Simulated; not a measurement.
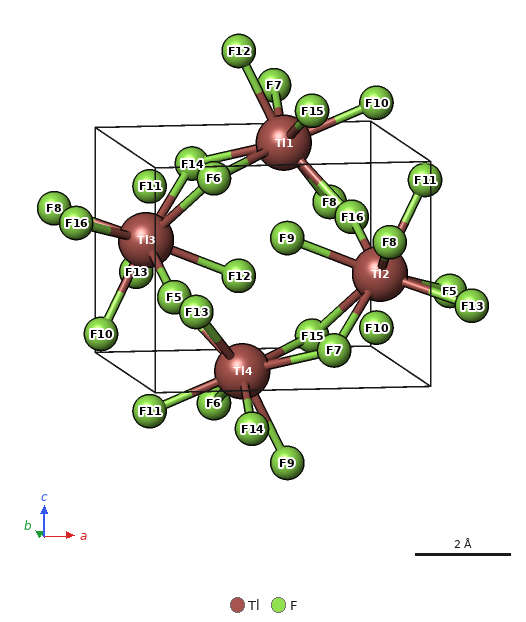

*The input geometry (ball-and-stick view of the cell of the calculation, seen slightly off an axis; bonded neighbours outside the cell are drawn too; atoms are numbered from 1 in the order of the input).*

Run report: TlF₃, field-gradient calculation

The run: field-gradient calculation of TlF₃ (Pnma, 16 atoms in the cell). Method and program: DFT, r2SCAN, plane-wave PAW, default files, scalar-relativistic, no spin polarisation.

The structure derives from a Materials Project entry. It belongs to a series of runs on one base structure; here: functional r2SCAN. Figures and captions count atoms from 1; the log counts them from 0 in places.

## The program's output
```
Tl: output.efg is read without spin–orbit coupling, which moves field gradients at and beside such atoms by some per cent and up to a factor of two; PAW files take it under magnetization.noncollinear and magnetization.spin_orbit
Engine: dft, aarch64-unknown-linux-gnu
Pseudopotentials: kind: paw
Pseudopotential: Tl, paw, valence charge 13, recommended cutoff 500 eV (meta_gga), Tl.paw
Pseudopotential: F, paw, valence charge 7, recommended cutoff 500 eV (meta_gga), F.paw
Functional definition: r2SCAN
  parameter k0 = 0.174
  parameter k1 = 0.065
  parameter a1 = 4.9479
  exchange = r2scan_x(k0 = k0, k1 = k1, a1 = a1)
  correlation = r2scan_c
Crystal: 16 atoms, lattice volume = 199.543 Å³
Basis set: ecut = 500 eV, 5069 PW (Γ), exchange–correlation on 180×216×144 points (64 copies of the dense FFT grid, shifted against one another)
Bands: 84, of which v1, the nominal top of the filled ones, is band 68 counted from 1 (67 counted from 0)
Symmetry: 8 space group operations
Space group: Pnma (ITA 62), of the structure as read, at distance tolerance 5.8e-5 Å
k-points: 36 of 120
Non-local potential: Tl, projectors of the file, l = 0: 2, l = 1: 2, l = 2: 2, l = 3: 1
Non-local potential: F, projectors of the file, l = 0: 2, l = 1: 2, l = 2: 1
PAW form: soft (Blöchl's): semilocal exchange-correlation on the pseudo side does not see the compensation charge
PAW frozen core: Tl, regenerated for the run's functional (the file was generated under x = pbe(κ = 0.804, μ = 0.2195149727645171), c = pbe(β = 0.06672455060314922))
PAW frozen core: F, regenerated for the run's functional (the file was generated under x = pbe(κ = 0.804, μ = 0.2195149727645171), c = pbe(β = 0.06672455060314922))
PAW one-centre angular grid: Tl, 590 points (default); XC on 160 Gauss nodes
PAW one-centre angular grid: F, 302 points (default); XC on 160 Gauss nodes
Initial density: superposition of atomic densities (neutral atoms: chi_scale 0, normalization atom), corrected by the library's trained network
Initial wavefunctions: pseudopotential atomic-orbital guess
Functional: x = r2scan, c = r2scan; τ floored in thin density (d = 2e-4 eV/Å³)
SCF iter   1: F=—  HF=-55548.585163 eV  |F-HF|=—  |Δ(HF+E_count)|=         —  Δρ=1.53e-2  dr2=3.55e-1  dr2_τ=5.16e-1  ethr=1.77e-3  ⟨swp⟩=6.0  Hψ=11547  notcnv=0  defer=10
preconditioner: auto → Resta (q_TF=auto, 2.559 Å⁻¹)  ε∞=3.9  [insulator: Δε(μ)=2.058 eV  Ē_g=18.058 eV  σ=0.010 eV  W_gap=1.00  n_scr=54 (ndim 8)  ℏωp=30.7 eV  f_vac=0.057  D(μ)=0.00/eV (n_scr^D=0)  ε∞_Penn≈3.9]
SCF iter   2: F=—  HF=-55548.710714 eV  |F-HF|=—  |Δ(HF+E_count)|=   1.26e-1  Δρ=7.82e-3  dr2=6.48e-2  dr2_τ=6.44e-3  ethr=2.61e-4  ⟨swp⟩=2.4  Hψ=5343  notcnv=0  defer=432
SCF iter   3: F=—  HF=-55548.705135 eV  |F-HF|=—  |Δ(HF+E_count)|=   5.58e-3  Δρ=2.21e-3  dr2=9.22e-3  dr2_τ=8.22e-4  ethr=4.77e-5  ⟨swp⟩=2.0  Hψ=2736  notcnv=0  defer=432
SCF iter   4: F=—  HF=-55548.703375 eV  |F-HF|=—  |Δ(HF+E_count)|=   1.76e-3  Δρ=4.84e-4  dr2=3.19e-4  dr2_τ=5.07e-5  ethr=6.78e-6  ⟨swp⟩=2.0  Hψ=4024  notcnv=0  defer=432
SCF iter   5: F=—  HF=-55548.703501 eV  |F-HF|=—  |Δ(HF+E_count)|=   1.25e-4  Δρ=1.90e-4  dr2=6.28e-5  dr2_τ=5.60e-6  ethr=2.34e-7  ⟨swp⟩=2.3  Hψ=4761  notcnv=0  defer=432
SCF iter   6: F=—  HF=-55548.703635 eV  |F-HF|=—  |Δ(HF+E_count)|=   1.34e-4  Δρ=9.51e-5  dr2=1.39e-5  dr2_τ=1.20e-6  ethr=4.62e-8  ⟨swp⟩=2.0  Hψ=4843  notcnv=0  defer=432
SCF iter   7: F=—  HF=-55548.703632 eV  |F-HF|=—  |Δ(HF+E_count)|=   2.23e-6  Δρ=1.87e-5  dr2=6.29e-7  dr2_τ=1.07e-7  ethr=1.02e-8  ⟨swp⟩=2.0  Hψ=4797  notcnv=0  defer=432
SCF iter   8: F=-55548.703633 eV  HF=-55548.703633 eV  |F-HF|=7.54e-9  |Δ(HF+E_count)|=   5.91e-7  Δρ=4.68e-6  dr2=4.75e-8  dr2_τ=2.95e-9  ethr=7.35e-11  ⟨swp⟩=9.6  Hψ=14036  notcnv=0
SCF 1 converged in 8 iterations: F = -55548.703633 eV  dr2 = 4.75e-8
  greatest PAW one-centre occupation: 0.977 electrons in one spin orbital (limit 2), on the Tl atom at site 3 (counted from 0), in its partial waves of l = 2
```

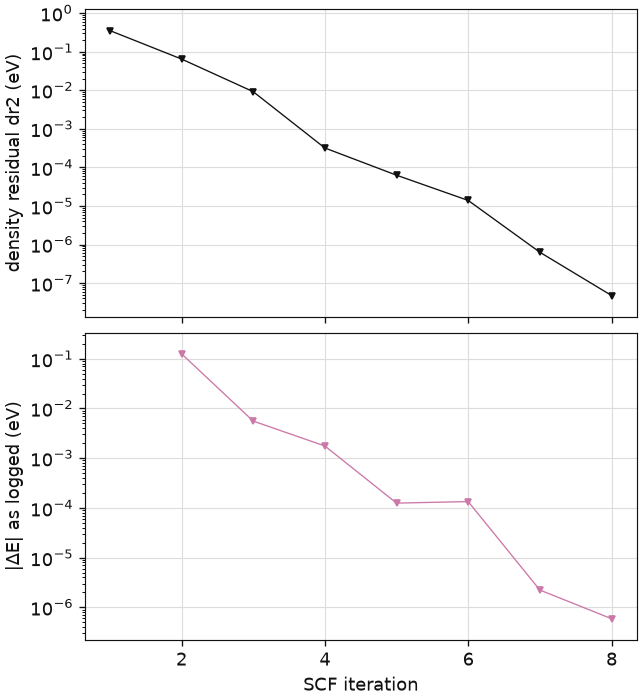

*Convergence of the self-consistent field: density residual dr2 and size of the energy change against the SCF iteration.*

The residual falls at every step.

```
SCF converged after 8 iterations
Free energy (F): -55548.703633 eV
Harris-Foulkes:  -55548.703633 eV  (|F-HF|=7.54e-9)
Internal energy: -55548.703633 eV  (E = F + TS)
E sigma→0 (E₀):  -55548.703633 eV
Fermi energy:    5.021550 eV
--- Per-component energies (eV) ---
  E_band       = -402.136837
  E_kinetic    = 3870.579534
  E_local      = -9682.627175  (includes V_loc(G=0)·N_el)
  E_nonlocal   = 2158.525523
  E_hartree    = 3567.121749
  E_xc         = -1791.162286
  E_vxc        = -1971.415357  (∫ρ·V_xc dr)
  E_paw        = -43272.267146  (= ΣΔE_a)
  E_vpaw       = -2055.311746  (= ΣTr[D̂ρ^β])
  E_aug_tail   = 0.012131  (compensation charges beyond the density's cutoff)
  E_vtau       = 143.841788  (kinetic-family band-sum trace: ∫τ·v_τ [+ j·A + Jᵃ·Aᵃ] dr)
  E_ewald      = -10402.668308
  E_core_change = 3.782346  (= ΣΔE_core)
  E_smearing   = -0.000000  (= −TS)
  E_closure    = 0.000000  (closes the sum)
  Σ components = -55548.703633   (vs F -55548.703633, Δ=0.00e0)
--- Forces (eV/Å), atoms counted from 1 ---
  atom   1  Tl     0.00299925     0.00000000     0.01517813
  atom   2  Tl    -0.00299925     0.00000000     0.01517813
  atom   3  Tl     0.00299925     0.00000000    -0.01517813
  atom   4  Tl    -0.00299925     0.00000000    -0.01517813
  atom   5  F     -0.02125027    -0.03900579     0.00515320
  atom   6  F      0.02125027     0.03900579     0.00515320
  atom   7  F     -0.02125027     0.03900579    -0.00515320
  atom   8  F      0.02125027    -0.03900579    -0.00515320
  atom   9  F      0.04348810     0.00000000     0.02796096
  atom  10  F     -0.04348810     0.00000000     0.02796096
  atom  11  F      0.04348810    -0.00000000    -0.02796096
  atom  12  F     -0.04348810    -0.00000000    -0.02796096
  atom  13  F     -0.02125027     0.03900579     0.00515320
  atom  14  F      0.02125027    -0.03900579     0.00515320
  atom  15  F     -0.02125027    -0.03900579    -0.00515320
  atom  16  F      0.02125027     0.03900579    -0.00515320
  max |Σ_I F_I| component: 3.47e-18 eV/Å
--- Stress (GPa, compression-positive) ---
       -0.565626       0.000000       0.000000
        0.000000      -0.144678       0.000000
        0.000000       0.000000      -0.191982
  P = ⅓ Tr σ = -0.3008 GPa (-3.008 kbar)
--- PAW observables at the nuclei: V_zz in 10²¹ V/m², potentials from the cell's mean, atoms counted from 1 ---
  atom   1  Tl V_zz =   -14.405599   η = 0.0798   by run symmetry: allowed
            electrostatic potential = -17132.154184 V   contact ρ = 15275769.378497 e/Å³
  atom   2  Tl V_zz =   -14.405599   η = 0.0798   by run symmetry: allowed
            electrostatic potential = -17132.154184 V   contact ρ = 15275769.378497 e/Å³
  atom   3  Tl V_zz =   -14.405599   η = 0.0798   by run symmetry: allowed
            electrostatic potential = -17132.154184 V   contact ρ = 15275769.378497 e/Å³
  atom   4  Tl V_zz =   -14.405599   η = 0.0798   by run symmetry: allowed
            electrostatic potential = -17132.154184 V   contact ρ = 15275769.378497 e/Å³
  atom   5  F  V_zz =   -11.060772   η = 0.1494   by run symmetry: allowed
            electrostatic potential = -741.403943 V   contact ρ = 3121.844637 e/Å³
  atom   6  F  V_zz =   -11.060772   η = 0.1494   by run symmetry: allowed
            electrostatic potential = -741.403943 V   contact ρ = 3121.844637 e/Å³
  atom   7  F  V_zz =   -11.060772   η = 0.1494   by run symmetry: allowed
            electrostatic potential = -741.403943 V   contact ρ = 3121.844637 e/Å³
  atom   8  F  V_zz =   -11.060772   η = 0.1494   by run symmetry: allowed
            electrostatic potential = -741.403943 V   contact ρ = 3121.844637 e/Å³
  atom   9  F  V_zz =   +14.275549   η = 0.5671   by run symmetry: allowed
            electrostatic potential = -741.584215 V   contact ρ = 3121.682458 e/Å³
  atom  10  F  V_zz =   +14.275549   η = 0.5671   by run symmetry: allowed
            electrostatic potential = -741.584215 V   contact ρ = 3121.682458 e/Å³
  atom  11  F  V_zz =   +14.275549   η = 0.5671   by run symmetry: allowed
            electrostatic potential = -741.584215 V   contact ρ = 3121.682458 e/Å³
  atom  12  F  V_zz =   +14.275549   η = 0.5671   by run symmetry: allowed
            electrostatic potential = -741.584215 V   contact ρ = 3121.682458 e/Å³
  atom  13  F  V_zz =   -11.060772   η = 0.1494   by run symmetry: allowed
            electrostatic potential = -741.403943 V   contact ρ = 3121.844637 e/Å³
  atom  14  F  V_zz =   -11.060772   η = 0.1494   by run symmetry: allowed
            electrostatic potential = -741.403943 V   contact ρ = 3121.844637 e/Å³
  atom  15  F  V_zz =   -11.060772   η = 0.1494   by run symmetry: allowed
            electrostatic potential = -741.403943 V   contact ρ = 3121.844637 e/Å³
  atom  16  F  V_zz =   -11.060772   η = 0.1494   by run symmetry: allowed
            electrostatic potential = -741.403943 V   contact ρ = 3121.844637 e/Å³
--- Band table (eV; the first three rows and the last of 36) ---
  k-point 0: bands = ["-17.9614", "-17.3646", "-17.3598", "-17.3585", "-17.3278", "-17.1139", "-17.0923", "-17.0764", "-17.0664", "-17.0660", "-16.9638", "-16.9122", "-4.7041", "-4.6977", "-4.6187", "-4.5586", "-4.5176", "-4.4577", "-4.3652", "-4.3448", "-4.3132", "-4.2866", "-4.2638", "-4.2023", "-4.0058", "-3.9778", "-3.9669", "-3.9289", "-3.8910", "-3.8840", "-3.8823", "-3.8472", "-1.3451", "-0.5840", "-0.3446", "0.9642", "1.0443", "1.1640", "1.2286", "1.7402", "1.7638", "1.9570", "2.0935", "2.1035", "2.1918", "2.2338", "2.6816", "2.7013", "2.8597", "2.9747", "3.0253", "3.0659", "3.0720", "3.2562", "3.2629", "3.3265", "3.3610", "3.4835", "3.4851", "3.5424", "3.6858", "3.7267", "3.7366", "3.7788", "3.8571", "3.9142", "3.9880", "3.9915", "5.9710", "9.0624", "9.7638", "10.1001", "14.4242", "15.3120", "15.7056", "16.5612", "16.8575", "17.1313", "17.4412", "17.9545", "18.0364", "18.0806", "18.2630", "19.5772"]
  k-point 1: bands = ["-17.9162", "-17.3842", "-17.3521", "-17.3424", "-17.3109", "-17.1305", "-17.1108", "-17.1036", "-17.0787", "-17.0323", "-16.9736", "-16.9293", "-4.7228", "-4.7023", "-4.5751", "-4.5336", "-4.5255", "-4.4814", "-4.3399", "-4.3391", "-4.3379", "-4.2905", "-4.2469", "-4.1792", "-4.0172", "-3.9866", "-3.9784", "-3.9555", "-3.9086", "-3.8942", "-3.8725", "-3.8353", "-1.2221", "-0.6869", "-0.4048", "0.9626", "1.0747", "1.1191", "1.3319", "1.3926", "1.8088", "1.9794", "2.0860", "2.1652", "2.2057", "2.2505", "2.5274", "2.7674", "2.8907", "2.9035", "2.9995", "3.0804", "3.1361", "3.2534", "3.3163", "3.3964", "3.4045", "3.4573", "3.5772", "3.5780", "3.5885", "3.6712", "3.7311", "3.7340", "3.8055", "3.8779", "3.9831", "4.0093", "6.4774", "9.1068", "9.7249", "9.9800", "14.5406", "15.1102", "15.7833", "16.4343", "16.6411", "17.2066", "17.2090", "17.3218", "17.5745", "18.3951", "19.1713", "19.3927"]
  k-point 2: bands = ["-17.7915", "-17.4624", "-17.3365", "-17.3052", "-17.2945", "-17.1608", "-17.1562", "-17.0875", "-17.0758", "-17.0239", "-17.0007", "-16.9729", "-4.7498", "-4.7089", "-4.5386", "-4.5195", "-4.5040", "-4.4981", "-4.3595", "-4.3448", "-4.2931", "-4.2661", "-4.1821", "-4.1264", "-4.0554", "-4.0306", "-4.0165", "-4.0082", "-3.9346", "-3.9243", "-3.8642", "-3.8136", "-0.8770", "-0.8157", "-0.5640", "0.4921", "1.0441", "1.0892", "1.4990", "1.5270", "1.6181", "1.6484", "2.2048", "2.2798", "2.3231", "2.3644", "2.4432", "2.7226", "2.9947", "3.0064", "3.0068", "3.1468", "3.1957", "3.2258", "3.2445", "3.2926", "3.4072", "3.4140", "3.4899", "3.5767", "3.6191", "3.6237", "3.7539", "3.7589", "3.8153", "3.8304", "4.0037", "4.0176", "7.5320", "9.2101", "9.5457", "9.6065", "14.9196", "14.9538", "15.5385", "16.0325", "16.3980", "16.4409", "16.9939", "17.6914", "17.9101", "18.4648", "18.7177", "18.9018"]
  k-point 35: bands = ["-17.4767", "-17.4767", "-17.4288", "-17.4288", "-17.2596", "-17.2596", "-17.2119", "-17.2119", "-16.9826", "-16.9826", "-16.9792", "-16.9792", "-4.5227", "-4.5227", "-4.4671", "-4.4671", "-4.4198", "-4.4198", "-4.3526", "-4.3526", "-4.3224", "-4.3224", "-4.2655", "-4.2655", "-4.1204", "-4.1204", "-4.1005", "-4.1005", "-3.9598", "-3.9598", "-3.9440", "-3.9440", "-0.3742", "-0.3742", "-0.3319", "-0.3319", "1.3084", "1.3084", "1.3706", "1.3706", "1.6947", "1.6947", "2.0732", "2.0732", "2.1333", "2.1333", "2.2284", "2.2284", "3.0664", "3.0664", "3.0971", "3.0971", "3.2827", "3.2827", "3.3498", "3.3498", "3.5172", "3.5172", "3.5841", "3.5841", "3.7006", "3.7006", "3.7395", "3.7395", "3.8205", "3.8205", "3.8531", "3.8531", "9.2278", "9.2278", "9.2671", "9.2671", "14.6016", "14.6016", "14.9271", "14.9271", "16.6810", "16.6810", "17.3914", "17.3914", "19.0396", "19.0396", "19.1231", "19.1231"]
--- Löwdin populations: 16 sites ---
  site symbol       q [e]
     0     Tl     11.5811
     1     Tl     11.5811
     2     Tl     11.5811
     3     Tl     11.5811
     4      F      7.4396
     5      F      7.4396
     6      F      7.4396
     7      F      7.4396
     8      F      7.4455
     9      F      7.4455
    10      F      7.4455
    11      F      7.4455
    12      F      7.4396
    13      F      7.4396
    14      F      7.4396
    15      F      7.4396
  spilling = 0.002768 (of n_electrons = 136.000000)
```

## File populations.tsv
```
# site	symbol	l	j	q
# orbitals = lowdin
# n_electrons = 136.000000
# spilling = 0.002768
0	Tl	0_6S	-	0.707865
0	Tl	1_6P	-	0.891085
0	Tl	2_5D	-	9.982163
1	Tl	0_6S	-	0.707865
1	Tl	1_6P	-	0.891085
1	Tl	2_5D	-	9.982163
2	Tl	0_6S	-	0.707865
2	Tl	1_6P	-	0.891085
2	Tl	2_5D	-	9.982163
3	Tl	0_6S	-	0.707865
3	Tl	1_6P	-	0.891085
3	Tl	2_5D	-	9.982163
4	F	0_2S	-	1.875759
4	F	1_2P	-	5.563860
5	F	0_2S	-	1.875759
5	F	1_2P	-	5.563860
6	F	0_2S	-	1.875759
6	F	1_2P	-	5.563860
7	F	0_2S	-	1.875759
7	F	1_2P	-	5.563860
8	F	0_2S	-	1.872282
8	F	1_2P	-	5.573246
9	F	0_2S	-	1.872282
9	F	1_2P	-	5.573246
10	F	0_2S	-	1.872282
10	F	1_2P	-	5.573246
11	F	0_2S	-	1.872282
11	F	1_2P	-	5.573246
12	F	0_2S	-	1.875759
12	F	1_2P	-	5.563860
13	F	0_2S	-	1.875759
13	F	1_2P	-	5.563860
14	F	0_2S	-	1.875759
14	F	1_2P	-	5.563860
15	F	0_2S	-	1.875759
15	F	1_2P	-	5.563860
```

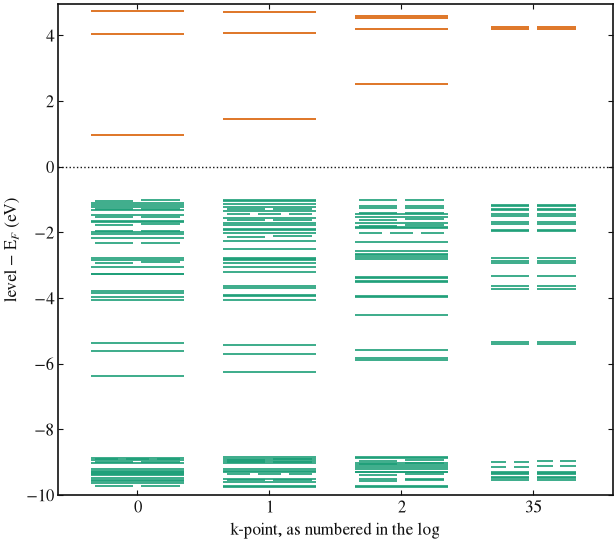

*Kohn–Sham levels near the Fermi level (dotted) at the few k-points that the log prints; levels within 0.02 eV of each other stand side by side.*

Among these points the highest filled and lowest empty levels are 1.95 eV apart; the gap on the full mesh, 1.92 eV, has an edge at a point that isn't printed.

This output came from the following input.

## The input
```yaml
crystal:
  lattice:
    - [5.93318984, 0.0, 0.0]
    - [0.0, 7.00645621, 0.0]
    - [0.0, 0.0, 4.80009224]
  atoms:
    - { symbol: Tl, position: [0.62979863, 0.75, 0.95978001] }
    - { symbol: Tl, position: [0.87020137, 0.25, 0.45978001] }
    - { symbol: Tl, position: [0.12979863, 0.75, 0.54021999] }
    - { symbol: Tl, position: [0.37020137, 0.25, 0.04021999] }
    - { symbol: F, position: [0.16358579, 0.4332536, 0.34243532] }
    - { symbol: F, position: [0.33641421, 0.5667464, 0.84243532] }
    - { symbol: F, position: [0.66358579, 0.0667464, 0.15756468] }
    - { symbol: F, position: [0.83641421, 0.9332536, 0.65756468] }
    - { symbol: F, position: [0.53374192, 0.25, 0.62788619] }
    - { symbol: F, position: [0.96625808, 0.75, 0.12788619] }
    - { symbol: F, position: [0.03374192, 0.25, 0.87211381] }
    - { symbol: F, position: [0.46625808, 0.75, 0.37211381] }
    - { symbol: F, position: [0.16358579, 0.0667464, 0.34243532] }
    - { symbol: F, position: [0.33641421, 0.9332536, 0.84243532] }
    - { symbol: F, position: [0.66358579, 0.4332536, 0.15756468] }
    - { symbol: F, position: [0.83641421, 0.5667464, 0.65756468] }
kpoints:
  mp_grid: { grid: [5, 4, 6] }
scf:
  occupations: { method: fermi_dirac, width: 0.01 }
hamiltonian:
  xc: r2scan
  pseudopotentials: { kind: paw }
output:
  forces: true
  stress: true
  populations: true
  efg: { contact_densities: true }
```

Launched with:
```bash
dft run input.yaml --threads 4 --pin off --max-ram 8192MiB --backend cpu --events-out ev --progress --plain --runs-dir out
```

## Results in brief

- outcome: converged
- space group (tolerance 0.01 Å): Pnma (62)
- electrons treated: 136
- free energy: −55548.7036 eV
- Fermi energy: 5.022 eV
- gap on the k-point mesh: 1.92 eV
- pressure: −0.30 GPa
- field gradient V_zz (10²¹ V/m²): Tl −14.41, Tl −14.41, Tl −14.41, Tl −14.41, F −11.06, F −11.06, F −11.06, F −11.06 (the first 8 of 16 sites)
- largest force (length of the vector): 0.052 eV/Å
- hardware: 4 threads of Arm Neoverse V2, 24 GiB of memory available, shared host
- wall time: 23 s (CPU time 87 s)
- peak memory: 1.4 GiB

## Remarks

Warnings of the run: the field gradients leave out spin–orbit coupling. Spin–orbit coupling is left out, which matters for Tl.
